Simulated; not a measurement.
**Single-point calculation, with input and output: Sr$_{2}$NCl**

Sr$_{2}$NCl (R-3m, 4 atoms in the cell), computed with DFT, PBE, all-electron datasets made for the crystal, no spin polarisation.

The structure derives from an entry of the Crystallography Open Database. Figures and captions count atoms from 1; the log counts them from 0 in places.

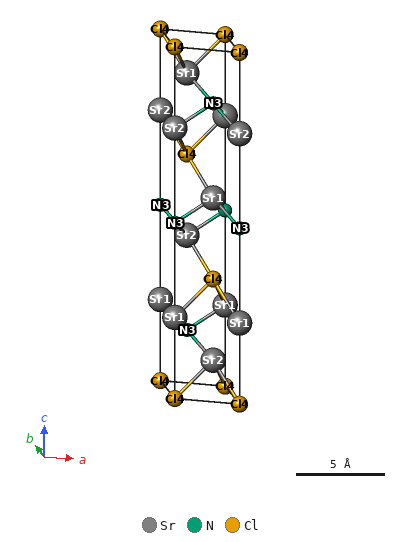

Fig. 1: The structure (ball-and-stick view of the cell 3 times as large as that of the calculation, set on its symmetry axes, seen slightly off an axis; atoms are numbered from 1 in the order of the input). An atom can appear more than once, as a periodic image. Near neighbours in the periodic cell (some may lie outside the picture): Sr has 3 Cl at 3.10 Å and 3 N at 2.61 Å; N has 6 Sr at 2.61 Å; Cl has 6 Sr at 3.10 Å.

Input file:
```yaml
crystal:
  lattice:
    - [1.9442986176, 1.1225413302, 6.9659]
    - [-1.9442986176, 1.1225413302, 6.9659]
    - [0.0, -2.2450826605, 6.9659]
  atoms:
    - { symbol: Sr, position: [0.2308, 0.2308, 0.2308] }
    - { symbol: Sr, position: [0.7692, 0.7692, 0.7692] }
    - { symbol: "N", position: [0.5, 0.5, 0.5] }
    - { symbol: Cl, position: [0.0, 0.0, 0.0] }
kpoints:
  mp_grid: { grid: [9, 9, 9] }
  band_path:
    path:
      - [0.0, 0.0, 0.0]
      - [0.5, 0.5, 0.5]
      - [0.8160208667, 0.1839791333, 0.5]
      - [0.5, -0.1839791333, 0.1839791333]
      - [0.5, 0.0, 0.0]
      - [0.0, 0.0, 0.0]
      - [0.3419895667, -0.3419895667, 0.0]
      - [0.6580104333, 0.0, 0.3419895667]
      - [0.5, 0.0, 0.5]
    npoints: 8
scf:
  occupations: { method: fermi_dirac, width: 0.02 }
hamiltonian:
  xc: pbe
  pseudopotentials: { kind: all_electron, datasets: crystal }
output:
  forces: true
  stress: true
  eigenvalues: true
  efg: { contact_densities: true }
basis:
  xc_grid: 1
```

Run on 1 thread of Arm Neoverse V1, 24 GiB of memory available, shared host.

Command:
```bash
dft run input.yaml --threads 1 --pin off --max-ram 4096MiB --backend cpu --events-out ev --progress --plain --runs-dir out
```

Output:
```
basis.fft_grid_basis auto: the FFT boxes are laid along the combinations [[1, 0, -1], [0, 1, -1], [0, 0, 1]] of the cell's own vectors, 3.889, 3.889 and 7.319 Å long. The dense box has 24×24×40 points. Along the cell's own vectors, as sized, it would have 40×40×40, 2.78 times as many. Of the 12 symmetry operations that the crystal satisfies within crystal.symmetry.tolerance (time reversal apart; of a slab, those that keep its plane) the dense box along the cell's own vectors carries 12, and the one as laid loses 8 of those. basis.fft_grid_basis: typed keeps the cell's own vectors: state it where this run's energies or levels are differenced outside the engine with another run's, or held beside a run that keeps those vectors.
hamiltonian.pseudopotentials.datasets: crystal makes datasets for this crystal and solves the spheres of its atoms anew in each pass: cutoff 260.0 eV, the density's 1040.0 eV; recipe 23650f20531c.33, for an error of 0.50 meV an atom under PBE, 2.0 meV for the cell; an energy difference from a run of another recipe may be off by several times the error for the cell, under r2SCAN by more, where some 0.1 meV an atom stays at smaller errors; N in spheres of 1.238 Å, 5 of its electrons in bands; Cl in spheres of 1.376 Å, 7 of its electrons in bands; Sr in spheres of 1.376 Å, 10 of its electrons in bands
Sr: output.efg is read without spin–orbit coupling, which moves field gradients at and beside such atoms by some per cent and up to a factor of two; PAW files take it under magnetization.noncollinear and magnetization.spin_orbit
Engine: dft, aarch64-unknown-linux-gnu
Pseudopotentials: kind: all_electron
Pseudopotential: Sr, paw, valence charge 10, recommended cutoff 260 eV (normal), crystal/all_electron/pbe/scalar/gaussian/Sr, Koelling and Harmon's equation, gaussian nucleus
Pseudopotential: N, paw, valence charge 5, recommended cutoff 260 eV (normal), crystal/all_electron/pbe/scalar/gaussian/N, Koelling and Harmon's equation, gaussian nucleus
Pseudopotential: Cl, paw, valence charge 7, recommended cutoff 260 eV (normal), crystal/all_electron/pbe/scalar/gaussian/Cl, Koelling and Harmon's equation, gaussian nucleus
Functional definition: PBE
  parameter kappa = 0.804
  parameter beta = 0.06672455060314922
  exchange = pbe_x(kappa = kappa, mu = beta*pi^2/3)
  correlation = pbe_c(beta = beta)
Crystal: 4 atoms, lattice volume = 91.221 Å³
Basis set: ecut = 260 eV, 853 PW (Γ), FFT grids on a1−a3, a2−a3, a3
Bands: 20, of which v1, the nominal top of the filled ones, is band 16 counted from 1 (15 counted from 0)
Symmetry: 12 space group operations
Space group: R-3m (ITA 166), of the structure as read, at distance tolerance 4.5e-5 Å
k-points: 85 of 729
Non-local potential: Sr, projectors of the file, l = 0: 2, l = 1: 2, l = 2: 2
Non-local potential: N, projectors of the file, l = 0: 1, l = 1: 2
Non-local potential: Cl, projectors of the file, l = 0: 1, l = 1: 1
PAW form: soft (Blöchl's): semilocal exchange-correlation on the pseudo side does not see the compensation charge
PAW one-centre angular grid: Sr, 110 points (default); XC on its mesh's 1893 points in the sphere
PAW one-centre angular grid: N, 110 points (default); XC on its mesh's 2027 points in the sphere
PAW one-centre angular grid: Cl, 110 points (default); XC on its mesh's 1981 points in the sphere
Initial density: superposition of atomic densities (neutral atoms: chi_scale 0, normalization atom)
Initial wavefunctions: pseudopotential atomic-orbital guess
Functional: x = pbe(κ = 0.804, μ = 0.2195149727645171), c = pbe(β = 0.06672455060314922)
iter 1 solved again at ethr=6.41e-2 eV; its pass at ethr=1.00e-1 eV (dr2=2.05e1 eV) is discarded
SCF iter   1: F=—  HF=-187096.898259 eV  |F-HF|=—  |Δ(HF+E_count)|=         —  Δρ=1.08e-1  dr2=2.05e1  ethr=6.41e-2  ⟨swp⟩=2.1  Hψ=9012  notcnv=0
preconditioner: auto → Resta (q_TF=auto, 2.291 Å⁻¹)  ε∞=3.1  [insulator: Δε(μ)=4.001 eV  Ē_g=14.329 eV  σ=0.020 eV  W_gap=1.00  n_scr=22 (ndim 8)  ℏωp=20.6 eV  f_vac=0.000  D(μ)=0.00/eV (n_scr^D=0)  ε∞_Penn≈3.1]
SCF iter   2: F=—  HF=-187092.786477 eV  |F-HF|=—  |Δ(HF+E_count)|=    4.11e0  Δρ=5.75e-2  dr2=2.43e0  ethr=6.40e-2  ⟨swp⟩=4.2  Hψ=4324  notcnv=0  defer=4
SCF iter   3: F=—  HF=-187092.222312 eV  |F-HF|=—  |Δ(HF+E_count)|=   5.64e-1  Δρ=1.79e-2  dr2=7.06e-1  ethr=7.59e-3  ⟨swp⟩=4.3  Hψ=4194  notcnv=0  defer=7
SCF iter   4: F=—  HF=-187092.075893 eV  |F-HF|=—  |Δ(HF+E_count)|=   1.46e-1  Δρ=9.84e-3  dr2=1.38e-1  ethr=2.20e-3  ⟨swp⟩=4.9  Hψ=4870  notcnv=1  defer=32
iter 5 solved again at ethr=3.26e-5 eV; its pass at ethr=4.32e-4 eV (dr2=1.04e-2 eV) is discarded
SCF iter   5: F=—  HF=-187092.061140 eV  |F-HF|=—  |Δ(HF+E_count)|=   1.48e-2  Δρ=3.07e-3  dr2=1.01e-2  ethr=3.26e-5  ⟨swp⟩=3.9  Hψ=7685  notcnv=0  defer=58
SCF iter   6: F=—  HF=-187092.060971 eV  |F-HF|=—  |Δ(HF+E_count)|=   1.70e-4  Δρ=6.19e-4  dr2=7.48e-4  ethr=3.17e-5  ⟨swp⟩=4.4  Hψ=4200  notcnv=0  defer=22
SCF iter   7: F=—  HF=-187092.061243 eV  |F-HF|=—  |Δ(HF+E_count)|=   2.72e-4  Δρ=2.11e-4  dr2=7.89e-5  ethr=2.34e-6  ⟨swp⟩=3.7  Hψ=4537  notcnv=0  defer=36
SCF iter   8: F=—  HF=-187092.061269 eV  |F-HF|=—  |Δ(HF+E_count)|=   2.56e-5  Δρ=3.83e-5  dr2=1.36e-6  ethr=2.47e-7  ⟨swp⟩=3.2  Hψ=3638  notcnv=0  defer=10
SCF iter   9: F=—  HF=-187092.061271 eV  |F-HF|=—  |Δ(HF+E_count)|=   2.53e-6  Δρ=2.50e-5  dr2=1.12e-6  ethr=4.26e-9  ⟨swp⟩=4.1  Hψ=4878  notcnv=0  defer=5
SCF iter  10: F=-187092.061271 eV  HF=-187092.061271 eV  |F-HF|=9.78e-9  |Δ(HF+E_count)|=   1.23e-7  Δρ=4.74e-6  dr2=3.34e-8  ethr=3.49e-9  ⟨swp⟩=3.1  Hψ=3324  notcnv=0  defer=5
SCF 1 converged in 10 iterations: F = -187092.061271 eV  dr2 = 3.34e-8
  Residual-converged pass: ⟨swp⟩=4.9  Hψ=5709  notcnv=0  max |occ|·‖R‖ = 6.6e-6 eV (tolerance 6.7e-6 eV)  dr2=2.74e-8  dr2_onsite=6.50e-9  max |Δocc| = 0.0e0
  greatest PAW one-centre occupation: 0.985 electrons in one spin orbital (limit 2), on the Sr atom at site 1 (counted from 0), in its partial waves of l = 0
```

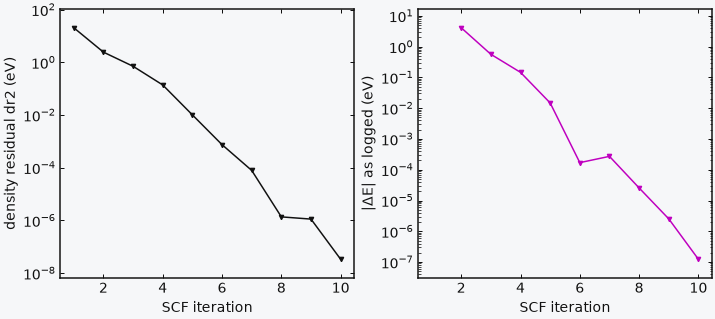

Fig. 2: Convergence of the self-consistent field: density residual dr2 and size of the energy change against the SCF iteration. The residual falls at every step.

```
NSCF: frozen V_eff on 65 k-points
SCF converged after 10 iterations
Free energy (F): -187092.061271 eV
Harris-Foulkes:  -187092.061271 eV  (|F-HF|=9.78e-9)
Internal energy: -187092.061271 eV  (E = F + TS)
E sigma→0 (E₀):  -187092.061271 eV
Past the cutoff: the bands carry plane waves up to 1.75 times it, of which those up to 1.5 times it add -0.000087 eV an atom, each by itself; the spheres take 0.000036 eV an atom off the energy for waves past 1.75 times it
By the cutoff:   a pressure is off by up to 0.004 GPa (1.2 times the spheres' own share and the shells' term, over an atom's volume, and 0.004 GPa: a bound that held against runs at twice the plane waves)
Past the cutoffs: a stress includes 0.0004 GPa for waves and charges beyond them, in addition to the slope of what the spheres take
In the spheres:  the bands' charges fall short by 7.5e-7 e at most (sound up to 1e-3)
Fermi energy:    9.900125 eV
--- Per-component energies (eV) ---
  E_band       = -124.459178
  E_kinetic    = 530.879344
  E_local      = -916.310460  (includes V_loc(G=0)·N_el)
  E_nonlocal   = -18.854921
  E_hartree    = 476.213380
  E_xc         = -279.736847
  E_vxc        = -362.948216  (∫ρ·V_xc dr)
  E_paw        = -187866.862170  (= ΣΔE_a)
  E_vpaw       = -3180.355168  (= ΣTr[D̂ρ^β])
  E_ewald      = -1888.092368
  E_smearing   = -0.000000  (= −TS)
  E_closure    = 2870.702771  (closes the sum)
  Σ components = -187092.061271   (vs F -187092.061271, Δ=0.00e0)
  The terms above E_closure are by the made datasets' own strengths, without shells solved beside the bands.
--- Forces (eV/Å), atoms counted from 1 ---
  atom   1  Sr     0.00000000     0.00000000    -0.07309829
  atom   2  Sr     0.00000000    -0.00000000     0.07309829
  atom   3  N      0.00000000     0.00000000     0.00000000
  atom   4  Cl     0.00000000     0.00000000    -0.00000000
  max |Σ_I F_I| component: 2.10e-30 eV/Å
--- Stress (GPa, compression-positive) ---
        1.128176       0.000000       0.000000
        0.000000       1.128176      -0.000000
        0.000000      -0.000000       1.863269
  P = ⅓ Tr σ = 1.3732 GPa (13.732 kbar)
--- PAW observables at the nuclei: V_zz in 10²¹ V/m², potentials from the cell's mean, atoms counted from 1 ---
  atom   1  Sr V_zz =    +2.979333   η = 0.0000   by run symmetry: allowed
            electrostatic potential = -5509.368081 V   contact ρ = 401140.694269 e/Å³
  atom   2  Sr V_zz =    +2.979333   η = 0.0000   by run symmetry: allowed
            electrostatic potential = -5509.368081 V   contact ρ = 401140.694269 e/Å³
  atom   3  N  V_zz =    +0.921812   η = 0.0000   by run symmetry: allowed
            electrostatic potential = -516.875302 V   contact ρ = 1416.487098 e/Å³
  atom   4  Cl V_zz =    +1.596830   η = 0.0000   by run symmetry: allowed
            electrostatic potential = -1776.382496 V   contact ρ = 24118.421152 e/Å³
--- Band table (eV; the first three rows and the last of 85) ---
  k-point 0: bands = ["-24.9600", "-24.8674", "-8.1602", "-6.8408", "-6.8408", "-6.8291", "-6.7740", "-6.7470", "-6.7470", "-1.4885", "3.8845", "5.0149", "5.0149", "8.0459", "8.7642", "8.7642", "11.0121", "12.5057"]
  k-point 1: bands = ["-24.9530", "-24.8655", "-8.1027", "-7.0426", "-6.9422", "-6.8625", "-6.7900", "-6.7505", "-6.5489", "-1.4685", "3.9327", "4.8298", "4.9803", "8.1075", "8.5493", "8.7799", "11.4921", "12.6484"]
  k-point 2: bands = ["-24.9344", "-24.8613", "-7.9508", "-7.3079", "-7.1101", "-6.9118", "-6.7958", "-6.7641", "-6.4489", "-1.4172", "4.0256", "4.3824", "4.8935", "8.2467", "8.3751", "8.8190", "12.1366", "12.3294"]
  k-point 84: bands = ["-24.9507", "-24.8678", "-7.9188", "-7.5034", "-6.8762", "-6.8639", "-6.7961", "-6.7490", "-6.3103", "-1.4986", "3.9909", "4.8232", "4.9908", "7.7501", "8.6378", "8.7136", "12.0655", "12.8448"]
```

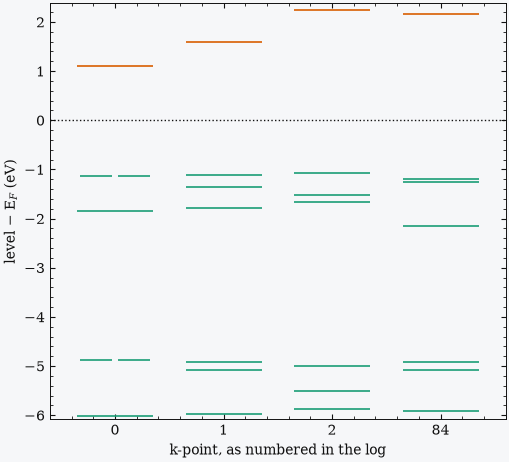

Fig. 3: Kohn–Sham levels near the Fermi level (dotted) at the few k-points that the log prints; levels within 0.02 eV of each other stand side by side. Among these points the highest filled and lowest empty levels are 2.19 eV apart; the gap on the full mesh, 1.90 eV, has an edge at a point that isn't printed.

Results in brief:

```json
{"quantity": "outcome", "value": "converged"}
{"quantity": "space group (tolerance 0.01 Å)", "value": "R-3m (166)"}
{"quantity": "electrons in bands (core shells apart)", "value": "32"}
{"quantity": "free energy", "value": "−187092.0613 eV"}
{"quantity": "Fermi energy", "value": "9.900 eV"}
{"quantity": "gap on the k-point mesh", "value": "1.90 eV"}
{"quantity": "pressure", "value": "1.37 GPa"}
{"quantity": "largest force (length of the vector)", "value": "0.073 eV/Å"}
{"quantity": "wall time", "value": "34 s"}
{"quantity": "peak memory", "value": "0.7 GiB"}
```

Settings chosen away from the usual ones: basis.xc_grid = 1. The program warns: the field gradients leave out spin–orbit coupling.
